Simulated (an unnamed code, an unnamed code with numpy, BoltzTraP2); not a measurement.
# KLuS2: polar coupling, polarons and model mobilities

Aim: how strongly do carriers in KLuS2 couple to the lattice, and what mobility can be expected?

Program: the unnamed code. Level of theory: DFT PBEsol, scalar-relativistic, plane waves, PAW. Results are calculated unless marked as measured.

### Step 1. Starting point

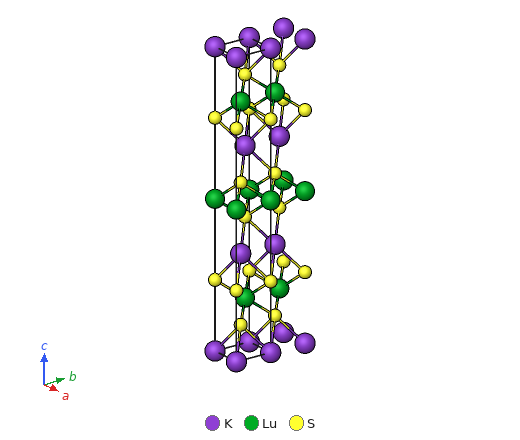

The cell as given, slightly off an axis (potassium purple, lutetium green, sulfur yellow). 1×2×1 cells are drawn. This picture shows the conventional cell, with its axes. Bonds to atoms that aren't drawn are left out. Some periodic images of atoms are drawn too.

### Step 2. Run at the given cell

The cell keeps its given size, so that the results do not carry the functional's error in volume. The ions relax in it.

The input, input.yaml:

```yaml
crystal:
  lattice:
    - [1.9745, 1.139978, 7.290333]
    - [-1.9745, 1.139978, 7.290333]
    - [0.0, -2.279956, 7.290333]
  atoms:
    - { symbol: K, position: [1.0, 0.0, 0.0] }
    - { symbol: Lu, position: [0.5, 0.5, 0.5] }
    - { symbol: S, position: [0.23369, 0.23369, 0.23369] }
    - { symbol: S, position: [0.76631, 0.76631, 0.76631] }
kpoints:
  mp_grid: { grid: [9, 9, 9] }
hamiltonian:
  xc: pbesol
scf:
  occupations: { method: gaussian, width: 0.02 }
output:
  forces: true
  stress: true
  eigenvalues: true
  populations: true
  write_density: true
  write_potential: true
  elf: true
  volumetric_format: npy
relax:
  adjacent_minimum: "off"
  f_tol: 0.001
  max_steps: 60
```

Started as:

```bash
$ dft run input.yaml --threads 2 --pin off --max-ram 5120MiB --backend cpu --events-out ev --progress --plain --runs-dir out
```

Numbers of over 12 decimals in the logs are rounded to 6 here.

Log:

```text
[...]
atoms:
    - { symbol: K, position: [1.000000, 0.0, 0.0] }
    - { symbol: Lu, position: [0.5, 0.5, 0.5] }
    - { symbol: S, position: [0.232645, 0.232645, 0.232645] }
    - { symbol: S, position: [0.767355, 0.767355, 0.767355] }
--- Löwdin populations: 4 sites ---
  site symbol       q [e]
     0      K      8.2651
     1     Lu     24.4349
     2      S      6.5798
     3      S      6.5798
  spilling = 0.003053 (of n_electrons = 46.000000)
[key lines of the parts left out:]
SCF converged after 4 iterations
Free energy (F): -17904.837125 eV
Fermi energy:    8.089046 eV
P = ⅓ Tr σ = -1.2946 GPa (-12.946 kbar)
```

It took 21 s on 2 threads of Intel Xeon Platinum 8488C (Sapphire Rapids), shared host; peak memory 0.56 GiB.

The steps of the relaxation:

| step | energy less that of the first step (eV) | largest force component (eV/Å) |
| --- | --- | --- |
| 1 | 0.0000 | 0.2000 |
| 2 | 0.0007 | 0.2150 |
| 3 | -0.0046 | 0.0001 |
| 4 | -0.0046 | 0.0001 |

Relaxation step 2 was tried and not accepted.

Forces are held to the 12 operations that the run works with; a distortion that breaks them can't arise in this run.

The atoms that moved most (Å):

| atom | dx | dy | dz | length |
| --- | --- | --- | --- | --- |
| S4 | 0.000 | 0.000 | 0.023 | 0.023 |
| S3 | 0.000 | 0.000 | -0.023 | 0.023 |

The relaxed structure:

```xyz
4
Lattice="1.9745 1.1400 7.2903 -1.9745 1.1400 7.2903 0.0000 -2.2800 7.2903" Properties=species:S:1:pos:R:3 pbc="T T T"
K     1.9745    1.1400    7.2903
Lu    0.0000    0.0000   10.9355
S     0.0000    0.0000    5.0882
S     0.0000    0.0000   16.7828
```

Numbers from this step:

* free energy: -17904.8371 eV
* pressure: -1.295 GPa
* energy per atom: -4476.2093 eV
* volume per atom: 24.61 Å³
* VBM k: 0, 0, 0
* CBM k: 0.1111, -0.4444, -0.4444
* gap on the ground-state mesh: 2.223 eV
* direct gap on the ground-state mesh: 3.069 eV

The relaxation ends 1.1 meV an atom lower, with a largest force component of 1.3e-4 eV/Å.

### Step 3. Curvature at the band edges

The curvature is taken from levels at small steps around each extremum, in 13 directions and at two step lengths.

The input, input.yaml:

```yaml
crystal:
  lattice:
    - [1.9744999078, 1.1399780533, 7.290333]
    - [-1.9744999078, 1.1399780533, 7.290333]
    - [0.0, -2.2799561065, 7.290333]
  atoms:
    - { symbol: K, position: [1.0, 0.0, 0.0] }
    - { symbol: Lu, position: [0.5, 0.5, 0.5] }
    - { symbol: S, position: [0.23264479, 0.23264479, 0.23264479] }
    - { symbol: S, position: [0.76735521, 0.76735521, 0.76735521] }
kpoints:
  mp_grid: { grid: [9, 9, 9] }
hamiltonian:
  xc: pbesol
scf:
  occupations: { method: gaussian, width: 0.01 }
  n_extra_bands: 10
output:
  eigenvalues: true
  eigenstates:
    kpoints:
      - [0.0, -0.5, -0.5]
      - [0.002514011, -0.502514011, -0.5]
      - [0.001451465, -0.498548535, -0.50290293]
      - [0.00928234, -0.49071766, -0.49071766]
      - [0.002804015, -0.500751334, -0.502052682]
      - [0.000751334, -0.502804015, -0.497947318]
      - [0.00834128, -0.495214069, -0.493436394]
      - [-0.004785931, -0.50834128, -0.506563606]
      [... 98 more points cut here ...]
checkpoint:
  read: start.run
  write: ck
  compress: false
  write_wavefunctions: false
  write_every: 100000
```

Log:

```text
Warning: checkpoint.read: basis.xc_grid differs: saved 2, current 1 (points along each axis for each point of the dense box; where the key is left out runs that use forces, runs that use the stress, dielectric runs by a finite field, finite-displacement phonons, runs of phonons.displacement_patterns under a GGA or a meta-GGA, phonons by method: dfpt, dielectric runs by the response, runs on support functions, runs on [...]
[...]
--- Band table (eV; the first three rows and the last of 85) ---
  k-point 0: bands = [... 19 lower, 5.1919, 6.6474, 6.9777, 6.9777, 10.4142, 10.6115, 10.6115, 10.6535, ... 6 higher]
  k-point 1: bands = [... 19 lower, 5.2380, 6.3710, 6.6903, 6.8041, 10.4410, 10.6884, 10.8979, 11.1648, ... 6 higher]
  k-point 2: bands = [... 19 lower, 5.3418, 5.3723, 6.4536, 6.6020, 10.0950, 11.2198, 11.5165, 11.9059, ... 6 higher]
  k-point 84: bands = [... 19 lower, 5.2736, 6.1641, 6.4012, 6.7292, 10.3385, 10.9363, 11.0460, 11.7861, ... 6 higher]
[key lines of the parts left out:]
SCF converged after 2 iterations
Free energy (F): -17904.837168 eV
Fermi energy:    8.089127 eV
```

Run time: 7.6 s. Hardware: 2 threads; peak memory 0.55 GiB; 15 s of CPU time.

Numbers from this step:

```
free energy                     : -17904.8372 eV
gap                             : 2.194 eV
least direct gap at the extrema : 3.062 eV
```

Principal masses from central differences at 0.008 and 0.03 1/Å; none where several bands meet, where no mass tensor could be fitted or where the gap at the point is too small for a parabola. Band extrema:

| band | point | k1 | k2 | k3 | valleys in the zone | degeneracy | E - E_VBM (eV) | direct gap there (eV) | m1 (m_e) | m2 (m_e) | m3 (m_e) | DOS mass of one valley (m_e) | conductivity mass (m_e) | non-parabolicity (1/eV) |
| --- | --- | --- | --- | --- | --- | --- | --- | --- | --- | --- | --- | --- | --- | --- |
| conduction | F | 0 | -0.5 | -0.5 | 3 | 1 | 2.194 | 3.062 | 0.288 | 0.527 | 1.93 | 0.664 | 0.51 | - |
| valence | Γ | 0 | 0 | 0 | 1 | 2 | 0 | 3.437 | - | - | - | - | - | - |

The refined gap is 2.194 eV, 29 meV under the value on the ground-state mesh, which misses an extremum. Spin–orbit coupling is left out, and with these heavy atoms it can move the edges and change the masses.

### Step 4. Deformation potentials

Levels of different cells share no zero. Differences between bands need none; single edges are taken against a deep semicore band.

This step: DFT PBEsol, scalar-relativistic, plane waves, PAW (unnamed code with numpy post-processing).

Numbers from this step:

```yaml
modulus_for_uniform_scaling_voigt: 43.7 GPa
conduction_volume_potential: 4.628 eV, from the deepest semicore band
valence_volume_potential: 1.67 eV, from the deepest semicore band
longitudinal_constants: 94.1, 94.1, 76.8 GPa, along x, y and z of the run's Cartesian frame, ions relaxed
effective_acoustic_potentials: 4.41, 2.28 eV, electrons and holes, as the scattering model takes them: the volume part, with a shear part where a uniaxial potential or b and d were obtained; below cubic symmetry the r.m.s. over the strain directions that were run, each counted once
bulk_modulus: 43.3 GPa
volume_deformation_potential_of_the_gap: 2.958 eV, dE_gap/dlnV
pressure_coefficient_of_the_gap: -63.3 meV/GPa
```

Central differences at +-0.005; hydro per unit volume strain; mean over a degenerate set; potential at the nuclei: smooth potential under a Gaussian of 0.2 Å, mean over atoms; neither reference gives absolute potentials. Deformation, by row:

| strain | band | point | kx (Å⁻¹) | ky (Å⁻¹) | kz (Å⁻¹) | dE/d(strain), from the electrostatic potential at the nuclei (eV) | the same from the deepest semicore band (eV) | lowest branch less the mean (eV) | highest branch less the mean (eV) |
| --- | --- | --- | --- | --- | --- | --- | --- | --- | --- |
| hydro | conduction | F | 0.796 | 0.459 | -0.287 | - | 4.628 | - | - |
| hydro | valence | Γ | 0 | 0 | 0 | - | 1.67 | 0 | 0 |
| xx | conduction | F | 0.796 | 0.459 | -0.287 | - | 5.932 | - | - |
| xx | conduction | F | 0 | -0.919 | -0.287 | - | 5.31 | - | - |
| xx | valence | Γ | 0 | 0 | 0 | - | 1.59 | -2.094 | 2.094 |
| zz | conduction | F | 0.796 | 0.459 | -0.287 | - | 2.454 | - | - |
| zz | valence | Γ | 0 | 0 | 0 | - | 1.866 | 0 | 0 |

One per cent more volume, by uniform scaling, moves the gap of 2.19 eV by +30 meV.

### Step 5. Zone-centre phonons and dielectric response

Polar scattering is set by the two dielectric constants and the longitudinal optical modes, which linear response at the zone centre gives.

This step: DFT PBEsol, scalar-relativistic, plane waves, PAW (unnamed code).

input.yaml, the sections that differ from step 3:

```yaml
scf:
  occupations: { method: fixed }
output:
  eigenvalues: true
phonons:
  method: dfpt
  dielectric: true
  rigid_motions: translations
# crystal, kpoints, hamiltonian: as in step 3
# checkpoint: removed
```

Log:

```text
[...]
Crystal: 4 atoms, lattice volume = 98.458 Å³
Basis set: ecut = 420 eV, 1975 PW (Γ), exchange–correlation on 108×108×108 points (8 copies of the dense FFT grid, shifted against one another)
Bands: 28, of which v1, the nominal top of the filled ones, is band 23 counted from 1 (22 counted from 0)
Symmetry: 12 space group operations
k-points: 205 of 729 (irreducible under 2 space group operations, time reversal used)
[...]
optical modes at Γ + LO–TO along q̂ = [1.0000, 0.0000, 0.0000]:
      ω (cm⁻¹)  modes    IR ((D/Å)²/amu)
[...]
optical modes at Γ + LO–TO along q̂ = [0.0000, 1.0000, 0.0000]:
      ω (cm⁻¹)  modes    IR ((D/Å)²/amu)
[...]
optical modes at Γ + LO–TO along q̂ = [0.0000, 0.0000, 1.0000]:
      ω (cm⁻¹)  modes    IR ((D/Å)²/amu)
[...]
174.56      2            25.8638
        212.93      2             0.0000
        272.95      1             0.0000
        288.13      1             6.0361
[key lines of the parts left out:]
SCF converged after 11 iterations
Free energy (F): -17904.837125 eV
Fermi energy:    6.977711 eV
```

It took 7.2 min on 2 threads; peak memory 2.7 GiB.

This step gave:

* free energy: -17904.8371 eV
* point group: -3m

ε∞:

```
5.52 0.00 0.00
0.00 5.52 0.00
0.00 0.00 4.15
```

ε₀ (ions relaxed, fixed cell):

```
14.80  0.00  0.00
 0.00 14.80  0.00
 0.00  0.00  8.11
```

Born charge (rows field, columns displacement) (e), principal values of the symmetric part by kind of site:

| atom | atoms with these values | low | middle | high | mean |
| --- | --- | --- | --- | --- | --- |
| K1 | 1 | 1.01 | 1.01 | 1.79 | 1.27 |
| Lu2 | 1 | 1.71 | 4.25 | 4.25 | 3.41 |
| S3 | 2 | -2.63 | -2.63 | -1.75 | -2.34 |

In full for K1:

```
1.01 0.00 0.00
0.00 1.01 0.00
0.00 0.00 1.79
```

Transverse modes. Infrared lines, with heights relative to the strongest:

| position (cm⁻¹) | label | IR intensity ((D/A)^2/amu), degenerate modes summed, relative |
| --- | --- | --- |
| 94 | Eu | 0.3 |
| 153 | A2u | 10 |
| 175 | Eu | 100 |
| 213 | Eg | 0.0 |
| 235 | A2u | 16 |
| 273 | A1g | 0.0 |

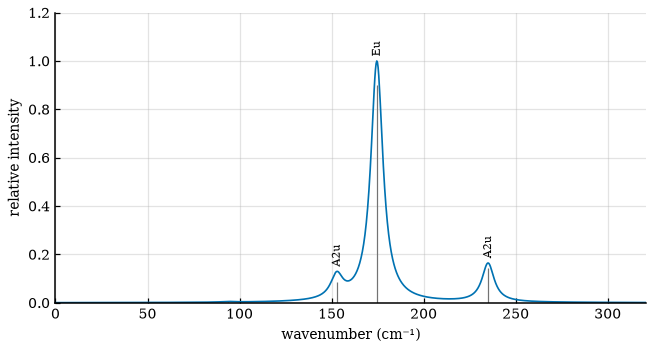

The infrared spectrum, broadened with Lorentzians of width 8 cm⁻¹; bars mark the lines.

No LO-TO term; unit eigenvectors of the mass-weighted matrix. Modes at Γ, with each element's share of the kinetic energy:

| mode | frequency (cm⁻¹) | symmetry | K % | Lu % | S % |
| --- | --- | --- | --- | --- | --- |
| 1 | 0.0 | - | 14 | 63 | 23 |
| 2 | 0.0 | - | 14 | 63 | 23 |
| 3 | 0.0 | - | 14 | 63 | 23 |
| 4 | 93.5 | Eu | 79 | 21 | 0 |
| 5 | 93.5 | Eu | 79 | 21 | 0 |
| 6 | 152.8 | A2u | 86 | 9 | 6 |
| 7 | 174.6 | Eu | 7 | 16 | 77 |
| 8 | 174.6 | Eu | 7 | 16 | 77 |
| 9 | 212.9 | Eg | 0 | 0 | 100 |
| 10 | 212.9 | Eg | 0 | 0 | 100 |
| 11 | 235.0 | A2u | 0 | 28 | 71 |
| 12 | 272.9 | A1g | 0 | 0 | 100 |

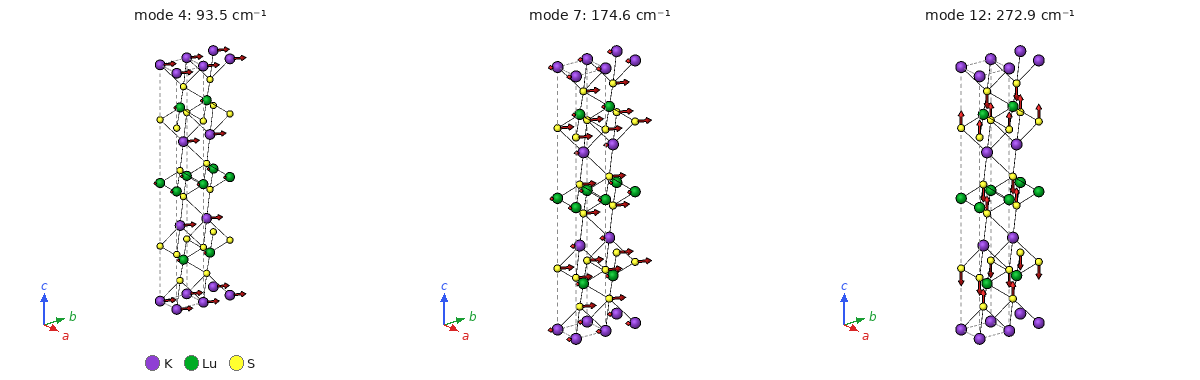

Displacement patterns of modes 4, 7 and 12 at Γ; arrows are exaggerated. Bonds to atoms that aren't drawn are left out. 1×2×1 conventional cells are drawn. Some periodic images of atoms are drawn too.

The ions raise the dielectric constant from 5.06 to 12.6, as means over the axes. At Γ itself the modes leave out the LO-TO term; with it the longitudinal polar modes lie above their transverse partners.

### Step 6. Models fed with these numbers

The masses and dielectric data now enter closed formulas: Feynman's polaron for polar coupling, and, with the potentials and the stiffness, relaxation times for acoustic, polar and impurity scattering.

This step: DFT PBEsol, scalar-relativistic, plane waves, PAW (unnamed code with numpy post-processing).

Numbers from this step:

| Item | Value |
| --- | --- |
| electron hydrogenic level | 43.9 meV, effective-mass donor or acceptor, conductivity mass and static constant |
| electron bohr radius | 13 Å |
| Fröhlich estimate of the gap shift | -145.3 meV, zero-point, weak-coupling estimate |

Parabolic valleys; elastic rates added, polar scattering with in-scattering (Rode's ladder). Electrons at 300 K, model:

| n = N_ionised (cm^-3) | mobility (cm²/Vs) | \|S\| (uV/K) | conductivity (S/cm) | power factor (uW/cm K²) |
| --- | --- | --- | --- | --- |
| 1.00e15 | 44.3 | 1097 | 0.0071 | 0.00855 |
| 1.00e16 | 44.2 | 899 | 0.0707 | 0.0572 |
| 1.00e17 | 43.1 | 702 | 0.691 | 0.341 |
| 1.00e18 | 39.4 | 511 | 6.31 | 1.65 |
| 1.00e19 | 33.7 | 324 | 54 | 5.66 |
| 1.00e20 | 31.2 | 153 | 500 | 11.6 |

Parabolic valleys; elastic rates added, polar scattering with in-scattering (Rode's ladder). Holes at 300 K, model:

| n = N_ionised (cm^-3) | mobility (cm²/Vs) | \|S\| (uV/K) | conductivity (S/cm) | power factor (uW/cm K²) |
| --- | --- | --- | --- | --- |
| 1.00e15 | 25.1 | 1111 | 0.00402 | 0.00496 |
| 1.00e16 | 25 | 912 | 0.0401 | 0.0334 |
| 1.00e17 | 24.6 | 715 | 0.394 | 0.202 |
| 1.00e18 | 22.7 | 523 | 3.64 | 0.996 |
| 1.00e19 | 19.4 | 337 | 31 | 3.52 |
| 1.00e20 | 17.5 | 164 | 281 | 7.58 |

Isotropic Froehlich model, one effective LO mode; binding, v, w, mass and radius near 0 K, while the mobility takes v and w at 300 K. Polarons, by row:

| carrier | Froehlich alpha | alpha hw (meV) | Feynman binding energy (meV) | v | w | model mass v²/w² (band masses) | radius (Å) | Hellwarth mobility at 300 K (cm²/Vs) |
| --- | --- | --- | --- | --- | --- | --- | --- | --- |
| electron | 1.91 | 65.9 | 68 | 3.18 | 2.68 | 1.41 | 23.2 | 26.1 |
| hole | 2.3 | 79.4 | 82.4 | 3.25 | 2.62 | 1.53 | 17.4 | 13.1 |

300 K, model. Table of mobility by carriers; values in cm²/Vs:

| carriers (cm^-3) | electron, mobility | hole, mobility |
| --- | --- | --- |
| 1.0e15 | 44.3 | 25.1 |
| 1.0e16 | 44.2 | 25 |
| 1.0e17 | 43.1 | 24.6 |
| 1.0e18 | 39.4 | 22.7 |
| 1.0e19 | 33.7 | 19.4 |
| 1.0e20 | 31.2 | 17.5 |

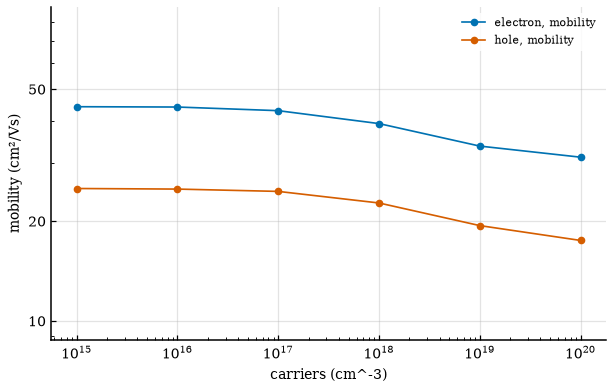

Mobility against carriers.

Models at n = N_ionised = 1e16 cm^-3; no intervalley or optical deformation scattering. Electron mobility against temperature; values in cm²/Vs:

| temperature (K) | Hellwarth polaron | acoustic | polar optical | impurity | total |
| --- | --- | --- | --- | --- | --- |
| 100 | 197 | 5220 | 1050 | 13600 | 735 |
| 150 | 69.2 | 2840 | 234 | 22100 | 205 |
| 200 | 42.1 | 1850 | 105 | 31400 | 96.8 |
| 300 | 26.1 | 1010 | 46.6 | 51900 | 44.2 |
| 400 | 20.5 | 653 | 31.8 | 74800 | 30.1 |
| 500 | 17.6 | 467 | 25.6 | 99500 | 24 |
| 700 | 14.5 | 282 | 20 | 1.5e5 | 18.4 |

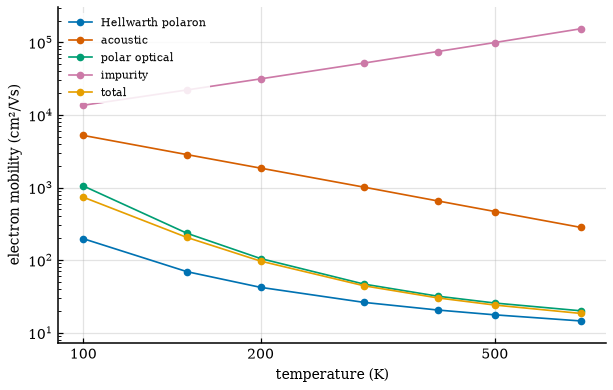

Electron mobility against temperature.

Models at n = N_ionised = 1e16 cm^-3; no intervalley or optical deformation scattering. Table of hole mobility by temperature; values in cm²/Vs:

| temperature (K) | Hellwarth polaron | acoustic | polar optical | impurity | total |
| --- | --- | --- | --- | --- | --- |
| 100 | 98.2 | 7400 | 577 | 10200 | 469 |
| 150 | 34.4 | 4030 | 129 | 16700 | 120 |
| 200 | 21 | 2620 | 57.5 | 23800 | 55.5 |
| 300 | 13.1 | 1420 | 25.6 | 39700 | 25 |
| 400 | 10.4 | 925 | 17.5 | 57300 | 17.1 |
| 500 | 9 | 662 | 14.1 | 76300 | 13.7 |
| 700 | 7.5 | 400 | 11 | 1.2e5 | 10.6 |

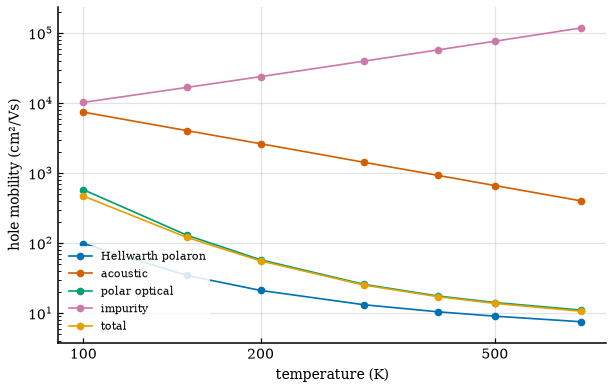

Hole mobility against temperature.

Formulas: α = (e²/4πε₀ħ)(1/ε∞ − 1/ε₀)√(m/2ħω) with the density-of-states mass of one valley; Feynman's variational v and w at temperature (Ōsaka), with Hellwarth's mobility on the conductivity mass; acoustic rate ∝ D² kT g(E)/C; Brooks–Herring impurities; elastic rates added at each energy, and the polar term solved with its in-scattering on Rode's ladder of energies E ± ħω; hydrogenic level 13.6 eV · m/ε₀² on the conductivity mass. The relaxation-time rows were computed again from the same inputs, since a first pass had left out the in-scattering and read low.

The models took:

| Quantity | Value |
| --- | --- |
| masses from | DFT PBEsol, scalar-relativistic, plane waves, PAW  |
| coupling from | DFT PBEsol, scalar-relativistic, plane waves, PAW  |
| ε∞ | 5.065  |
| ε static | 12.57  |
| LO energy | 34.58 meV, effective (Hellwarth-Biaggio B) |
| longitudinal modulus | 88.3 GPa |
| potential reference | deepest semicore band  |
| electron DOS mass | 0.664 m_e, one valley and band |
| electron conductivity mass | 0.51 m_e |
| electron valleys or bands | 3  |
| electron deformation potential | 4.41 eV (0.5 at least) |
| hole DOS mass | 0.964 m_e, one valley and band |
| hole conductivity mass | 0.77 m_e |
| hole valleys or bands | 2  |
| hole deformation potential | 2.28 eV (0.5 at least) |

### Step 7. Results

```
electron polaron                           : α = 1.91, binding 68 meV, Hellwarth mobility (polar modes) 26.1 cm²/Vs at 300 K
hole polaron                               : α = 2.3, binding 82.4 meV, Hellwarth mobility (polar modes) 13.1 cm²/Vs at 300 K
electron mobility, model, 300 K, 1e17 cm⁻³ : 43.1 cm²/Vs
hole mobility, model, 300 K, 1e17 cm⁻³     : 24.6 cm²/Vs
electron hydrogenic level                  : 43.9 meV, effective-mass donor or acceptor, conductivity mass and static constant
electron bohr radius                       : 13 Å
Fröhlich estimate of the gap shift         : -145.3 meV, zero-point, weak-coupling estimate
```

In words: The relaxation-time mobilities include in-scattering, computed again from the inputs after a first pass without it. Both carriers couple with intermediate strength, and form large polarons of raised mass. The continuum model cannot tell whether a carrier traps itself on a few atoms, as holes do in many halides and oxides. Two models stand side by side: the polaron model dresses the carrier and counts polar modes alone, while the relaxation-time model keeps the bare mass and adds acoustic and impurity scattering, so their mobilities need not agree. Hellwarth's formula also reads low where kT is well under the phonon energy, by about 3kT/2ħω. For electrons at 300 K and 1e16 cm⁻³ the polar optical scattering limits the model's mobility. For holes at 300 K and 1e16 cm⁻³ the polar optical scattering limits the model's mobility. The masses differ strongly by direction, which one averaged mobility hides. These are closed-form models on parabolic, isotropic bands, good for trends. They leave out intervalley, optical deformation and piezoelectric scattering, so where polar coupling is weak the mobilities can be several times too high, for holes up to ten times. Semilocal functionals usually give gaps that are too small, and light masses that are too light along with them. Spin–orbit coupling is left out, which can shift and split bands of the heavier elements. The cell is held at the given size, where this functional leaves a pressure of -1.3 GPa; gaps, masses and elastic constants belong to that cell. Below cubic symmetry pressure strains the axes unequally, so the pressure coefficient is built from the potentials along the axes and differs from −a/B.

[Launcher and loader lines and one remark on files are left out of these logs.]

[Logs are printed without paths, hosts, clocks, repeated set-up lines and the standing remarks that a program may print on its own settings, such as how far it seeks lower states.]

[Hosts, paths, dates, database ids (printed as entryN), source tags and the programs' standing remarks are cut or masked in the printed files.]
